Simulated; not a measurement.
## Single-point calculation of B₂SiH₆

- system: B₂SiH₆
- method: RKS PBE0-D4/def2-TZVPP

The geometry comes from this level: PBE0-D4/def2-TZVP.

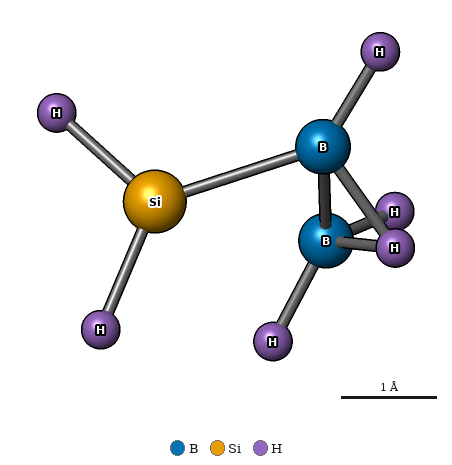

Fig. 1: The structure as given in the input (ball-and-stick view, seen at a tilt).

### Key numbers

| quantity | value |
| --- | --- |
| outcome | converged |
| total energy | −9321.4314 eV |
| mean-field energy | −9321.3073 eV |
| dispersion energy | −0.1241 eV |
| SCF solution under orbital rotations | stable |
| HOMO | −7.04 eV |
| LUMO | −1.71 eV |
| hardware | 2 threads of Arm Neoverse V2, 23 GiB of memory available, shared host |
| wall time | 2.5 s (CPU time 4.8 s) |
| peak memory | 0.35 GiB |

### Input file
```yaml
crystal:
  periodic: [false, false, false]
  atoms:
    - {symbol: B, position_ang: [-0.593520, 0.266822, -0.747340]}
    - {symbol: Si, position_ang: [0.207686, -0.901463, 0.952414]}
    - {symbol: B, position_ang: [0.687347, 0.742117, 0.208193]}
    - {symbol: H, position_ang: [-0.793076, -0.846871, -1.163154]}
    - {symbol: H, position_ang: [-1.330386, 1.113632, -1.154089]}
    - {symbol: H, position_ang: [0.979970, 1.832959, 0.561965]}
    - {symbol: H, position_ang: [0.685828, 0.578231, -1.104313]}
    - {symbol: H, position_ang: [0.320482, -2.261863, 0.386099]}
    - {symbol: H, position_ang: [-0.534888, -0.928065, 2.236314]}
basis:
  gaussian: {orbitals: def2-TZVPP}
hamiltonian: {xc: pbe0, dispersion: d4}
output: {orbitals: {seedname: orbitals}}
```

Run as:
```bash
dft run in.yaml --threads 2 --pin off --events-out ev --progress --plain --max-ram 4352MiB
```

### The program's output
```
Functional definition: PBE0
  name "PBE0"
  cite "Adamo & Barone, J. Chem. Phys. 110, 6158 (1999) doi:10.1063/1.478522"
  cite "Perdew, Burke & Ernzerhof, Phys. Rev. Lett. 77, 3865 (1996) doi:10.1103/PhysRevLett.77.3865"
  parent pbe
  parameter a = 0.25
  parameter kappa = 0.804
  parameter beta = 0.06672455060314922
  exchange = (1 - a)*pbe_x(kappa = kappa, mu = beta*pi^2/3) + a*exact_x
  correlation = pbe_c(beta = beta)
983 factors; their error is unknown
mean field evaluation 1: about -9316.5673 eV, gradient 3.8e1 eV
mean field evaluation 2: about -9312.2441 eV, gradient 5.0e1 eV
mean field evaluation 4: about -9321.2724 eV, gradient 2.7e0 eV
mean field evaluation 8: about -9321.2945 eV, gradient 3.7e-2 eV
mean field evaluation 16: about -9321.3073 eV, gradient 7.0e-5 eV
mean field -9321.30728419 eV, -342.5517244850 hartree, gradient 7.0e-5 eV, S^2 0.000000; 0 other end points of the search recorded, 0 dependent functions left out
reference -9321.30731856 eV, -342.5517257482 hartree; 15, 15 occupied and 173, 173 virtual orbitals, 983 factors
Total energy: -9321.43140353 eV, -342.5562857865 hartree
```

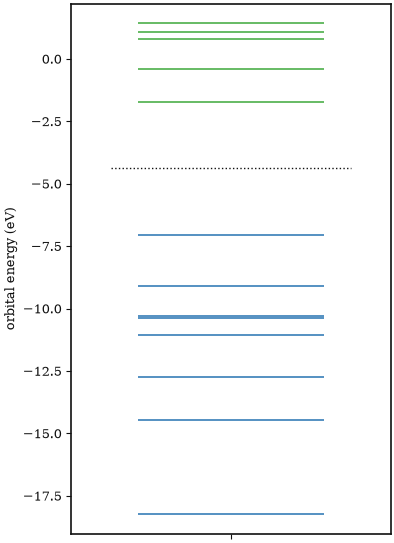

Fig. 2: Orbital energies near the frontier; the dotted line parts filled from empty levels, and levels within 0.02 eV of each other stand side by side. Highest filled −7.04 eV, lowest empty −1.71 eV, 5.33 eV apart.
